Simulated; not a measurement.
# Mg₀.₅₄₇Zn₀.₄₅₃O: bonds in an alloy

A rock-salt alloy, Mg₀.₅₄₇Zn₀.₄₅₃O, in a cell of 128 atoms. A PBE calculation by the program (a plane-wave cutoff of 420 eV and 2 × 2 × 1 k-points). The mixed sites were filled with the most evenly mixed of several hundred random fillings, and cell and atoms were relaxed.

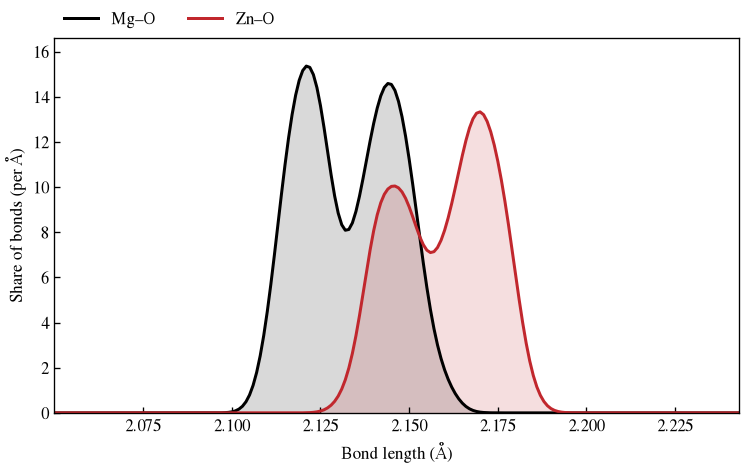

Mg–O bonds average 2.133 Å and Zn–O bonds 2.160 Å. The mean over all bonds is 2.145 Å. The curves are smoothed by 0.004 Å.

The run (cell relaxation, PBE, Mg35Zn29O64, 128 atoms, k-mesh 2×2×1, cutoff 420 eV) took 7.5 min on 8 threads of Intel Xeon at 2.70GHz, shared host.
